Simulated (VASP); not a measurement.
# Electron bands of Mg₂Si, by element

Mg₂Si (space group Fm3̄m, No. 225); a = 6.350 Å. Computed with r²SCAN in VASP (a plane-wave cutoff of 350 eV and 6 × 6 × 6 k-points). The size of the dots shows how much of each state lies on each element, as shares of the weight projected on atoms.

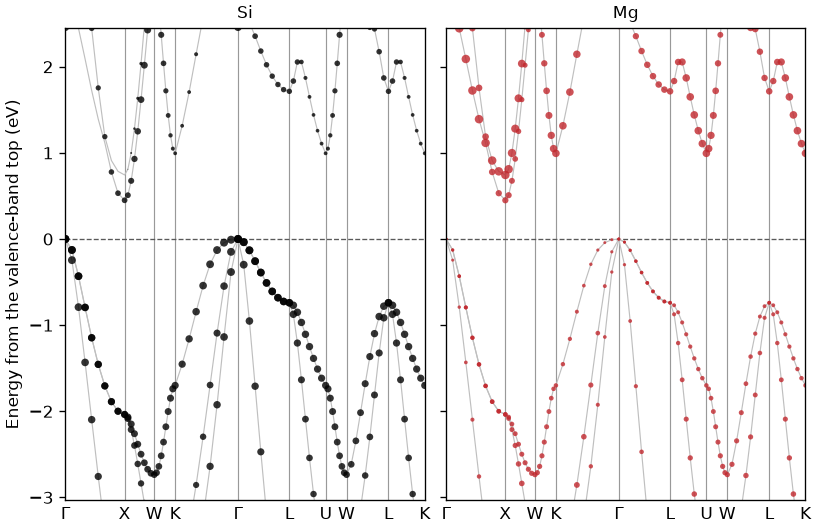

At the valence-band top, at Γ, 88 % of the weight lies on Si and 12 % on Mg. At the conduction-band bottom, at X, 54 % of the weight lies on Mg and 46 % on Si. Along this path the valence-band top lies at Γ and the conduction-band bottom at X. The gap between them is 0.45 eV and indirect; the smallest vertical gap is 2.45 eV, at L.

The run (VASP, SCF and bands, r2SCAN, Mg2Si, 3 atoms, k-mesh 6×6×6, cutoff 350 eV) took 43 s on 4 MPI ranks of Intel Xeon Platinum 8375C at 2.90GHz (Ice Lake), shared host.
